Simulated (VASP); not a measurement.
# Bi2Te3 (Tellurobismuthite): cell size against the level of theory, part 4 of 4

How close do the usual functionals, with and without dispersion, come to the cell of Bi2Te3 (Tellurobismuthite)? LASPH is on for some levels and off for others; the table marks which. The start is a cell from a database of measured crystal structures.

VASP 6.6.1, plane waves and PAW; the level of theory is named at each step.

So far. Step 6 (Relaxation with PBE + D3(BJ)): It ends at 33.62 Å³/atom, -0.7 % from the start, with -0.03 GPa left. The conventional cell has a = 4.388 and c = 30.249 Å. Against plain PBE, the dispersion term moves a by -1.4 % and c by -4.6 %. Step 8 (Relaxation with optB86b-vdW): It ends at 34.58 Å³/atom, +2.1 % from the start, with 0.00 GPa left. The conventional cell has a = 4.418 and c = 30.680 Å.

### Step 9. Relaxation with PBE + D4

This step: PBE with D4; plane waves and PAW (Bi_d, Te) (VASP 6.6.1).

D4 lets the coefficients depend on atomic charges too.

INCAR

```
SYSTEM = Bi2Te3
PREC = Accurate
ENCUT = 520
EDIFF = 1E-06
NELM = 100
ISMEAR = -1
SIGMA = 0.05
LREAL = .FALSE.
ALGO = Normal
GGA = PE
IVDW = 13
NBANDS = 30
LORBIT = 11
LWAVE = .FALSE.
LCHARG = .FALSE.
KPAR = 4
IBRION = 2
NSW = 60
ISIF = 3
EDIFFG = -0.01
```

POSCAR

```
Bi2Te3
1.0
   -4.3860000000      0.0000000000      0.0000000000
    2.1930000000     -3.7983874210      0.0000000000
    2.1930000000      1.2661291403     10.1656666667
Bi Te
2 3
Direct
    0.8000000000      0.4000000000      0.2000000000
    0.2000000000      0.6000000000      0.8000000000
    0.0000000000      0.0000000000      0.0000000000
    0.4190000000      0.2095000000      0.6285000000
    0.5810000000      0.7905000000      0.3715000000
```

KPOINTS

```
Automatic mesh
0
Gamma
7 7 7
0 0 0
```

Potentials, in the order of the species: Bi_d and Te (PBE family, release 64).

Run with:

```
> mpirun -np 4 vasp_std
```

Log:

```text
[... set-up lines as in an earlier step ...]
 entering main loop
       N       E                     dE             d eps       ncg     rms          rms(c)
[... 14 cycles as in an earlier step ...]
   1 F= -.20790444E+02 E0= -.20790354E+02  d E =-.207904E+02
[... from here on, the cycles between the ionic steps are left out ...]
   2 F= -.20791388E+02 E0= -.20791289E+02  d E =-.944020E-03
   3 F= -.20791946E+02 E0= -.20791851E+02  d E =-.150268E-02
   4 F= -.20791940E+02 E0= -.20791845E+02  d E =-.149610E-02
   5 F= -.20792105E+02 E0= -.20792007E+02  d E =-.164800E-03
   6 F= -.20792307E+02 E0= -.20792203E+02  d E =-.367402E-03
   7 F= -.20792357E+02 E0= -.20792252E+02  d E =-.500357E-04
   8 F= -.20792444E+02 E0= -.20792336E+02  d E =-.136446E-03
   9 F= -.20792296E+02 E0= -.20792181E+02  d E =0.117408E-04
  10 F= -.20792450E+02 E0= -.20792340E+02  d E =-.142247E-03
  11 F= -.20792470E+02 E0= -.20792360E+02  d E =-.203514E-04
  12 F= -.20792492E+02 E0= -.20792382E+02  d E =-.420036E-04
  13 F= -.20792496E+02 E0= -.20792387E+02  d E =-.475737E-05
[...]
trial-energy change:   -0.000005  1 .order   -0.000005   -0.000006   -0.000005
 step:   1.3815(harm=  1.5063)  dis= 0.00097  next Energy=   -20.792505 (dE=-0.131E-04)
 reached required accuracy - stopping structural energy minimisation
```

It took 5.8 min on 4 MPI ranks of Intel Xeon Platinum 8259CL at 2.50GHz (Skylake/Cascade Lake), shared host; peak memory 1.8 GiB.

OUTCAR, selected parts (step 9):

```text
  Edisp (eV):   -2.47548

  Total      -0.02059    -0.02059     0.01160    -0.00000    -0.00000     0.00000
  in kB      -0.19640    -0.19640     0.11068    -0.00000    -0.00000     0.00000
  external pressure =       -0.09 kB  Pullay stress =        0.00 kB

 POSITION                                       TOTAL-FORCE (eV/Angst)
 -----------------------------------------------------------------------------------
     -2.19336     -1.26634      2.02262         0.000000      0.000000     -0.006571
      2.19336     -1.26634      8.05726        -0.000000     -0.000000      0.006571
      0.00000      0.00000      0.00000        -0.000000      0.000000      0.000000
      0.00000     -0.00000      6.32508         0.000000      0.000000     -0.005062
     -0.00000     -2.53267      3.75480        -0.000000     -0.000000      0.005062
 -----------------------------------------------------------------------------------
    total drift:                               -0.000000     -0.000000     -0.000000

  FREE ENERGIE OF THE ION-ELECTRON SYSTEM (eV)
  ---------------------------------------------------
  free  energy   TOTEN  =       -20.7924962749 eV

  energy  without entropy=      -20.7922769254  energy(sigma->0) =      -20.79238660

[... 2 parts as in an earlier step ...]

[... 2 further parts left out ...]
[key lines of the parts left out:]
E-fermi :   6.4538
```

It ends at 33.60 Å³/atom, -0.8 % from the start, with -0.01 GPa left. The conventional cell has a = 4.387 and c = 30.240 Å. Against plain PBE, the dispersion term moves a by -1.5 % and c by -4.6 %.

### Step 10. The cells as a table

This step: relaxed cells at several levels; plane waves and PAW (VASP 6.6.1).

This step runs nothing: it gathers the runs above.

Lengths are those of the conventional cell; cost is the wall time of each run, as given at its step, times its ranks, without the set-up around it; LASPH differs between rows, which moves results and costs too. Results by level, by row:

| level | volume (Å³/atom) | change from the start (%) | a (Å) | c (Å) | cost (core minutes) | LASPH |
| --- | --- | --- | --- | --- | --- | --- |
| LDA | 32.81 | -3.1 | 4.362 | 29.87 | 24.8 | off |
| PBEsol | 33.53 | -1 | 4.382 | 30.24 | 11.3 | off |
| PBE | 36.27 | 7.1 | 4.451 | 31.7 | 31.8 | off |
| PBE + D3(BJ) | 33.62 | -0.7 | 4.388 | 30.25 | 28.5 | off |
| optB86b-vdW | 34.58 | 2.1 | 4.418 | 30.68 | 105 | on |
| PBE + D4 | 33.6 | -0.8 | 4.387 | 30.24 | 23.1 | off |

### Step 11. Results

```
volume, LDA          : 32.81 Å³/atom
volume, PBEsol       : 33.53 Å³/atom
volume, PBE          : 36.27 Å³/atom
volume, PBE + D3(BJ) : 33.62 Å³/atom
volume, optB86b-vdW  : 34.58 Å³/atom
volume, PBE + D4     : 33.60 Å³/atom
```

**Reading.** For Bi2Te3 (Tellurobismuthite) the levels give volumes between 32.81 Å³/atom (LDA) and 36.27 Å³/atom (PBE), a spread of 10.5 %, while the cost of the finished runs spans a factor of 9.3. Within 1 % of experiment on every length: PBEsol, PBE + D3(BJ), optB86b-vdW and PBE + D4. The nearest, optB86b-vdW, took 9.3 times the core time of PBEsol and lowers the largest miss from 0.84 to 0.72 %. Thermal and zero-point expansion, often some tenths of a per cent in length, bear on this order: with the measured lengths lowered by an assumed 0.4 % the nearest becomes PBE + D3(BJ). The costs hold the number of ionic steps as well as the price of the functional. Adding D3(BJ) to PBE changes the volume by -7.3 % (a by -1.4 % and c by -4.6 %). Adding D4 to PBE changes the volume by -7.4 % (a by -1.5 % and c by -4.6 %). Within 0.02 Å all end in space group R-3m; the runs can't lower the symmetry of the start. Spin-orbit coupling is left out. LASPH is on for some levels and off for others, so differences between them are not the functional's alone. Not obtained: r2SCAN, because the run hit its time limit. Not obtained: r2SCAN + rVV10, because the run hit its time limit. Each is a single relaxation on the plane waves of the start cell, so larger changes of volume carry a basis-set error that was not tested here.

Calculation against experiment:

```
              quantity  measured              LDA           PBEsol              PBE     PBE + D3(BJ)      optB86b-vdW         PBE + D4
lattice constant a (Å)    4.3866   4.362 (-0.6 %)   4.382 (-0.1 %)   4.451 (+1.5 %)   4.388 (+0.0 %)   4.418 (+0.7 %)   4.387 (+0.0 %)
lattice constant c (Å)   30.4978  29.873 (-2.0 %)  30.242 (-0.8 %)  31.704 (+4.0 %)  30.249 (-0.8 %)  30.680 (+0.6 %)  30.240 (-0.8 %)
```

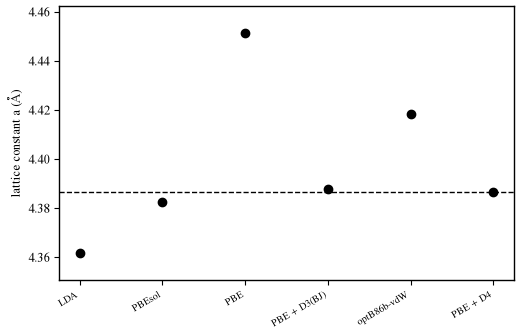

The lattice constant a by level; the dashed line is the measured value.

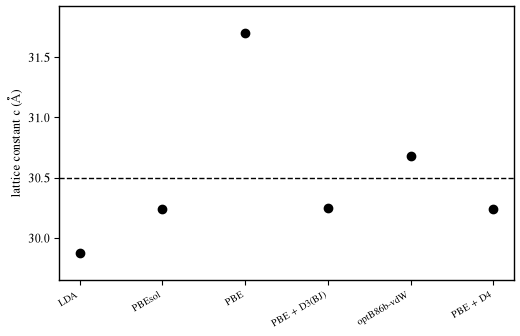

The lattice constant c by level; the dashed line is the measured value.

Measured values from pmc:6004008 (2018).

Verdict: For the lattice constant a, of the levels listed nearest comes PBE + D4 (+0.0 %, good agreement) and farthest PBE (+1.5 %, fair agreement). For the lattice constant c, of the levels listed nearest comes optB86b-vdW (+0.6 %, good agreement) and farthest PBE (+4.0 %, a clear miss). The grades are ours: good and fair within 0.7 and 1.5 % for the lattice constant a and 0.8 and 2 % for the lattice constant c. For lattice constants the calculation has a static lattice, without zero-point motion or thermal expansion (measured at up to 300 K).

[Lines on the potential files, build, host, timing and source positions are cut from VASP's logs without a mark.]

[Logs are printed without paths, hosts, clocks, repeated set-up lines and the standing remarks that a program may print on its own settings, such as how far it seeks lower states.]

[Hosts, paths, dates, database ids (printed as entryN), source tags and the programs' standing remarks are cut or masked in the printed files.]

[A measured line is paired with the nearest computed mode of its activity, which favours agreement.]

[In band tables of VASP the shares of atoms and orbitals are scaled to a sum of 1 inside the atoms' spheres.]
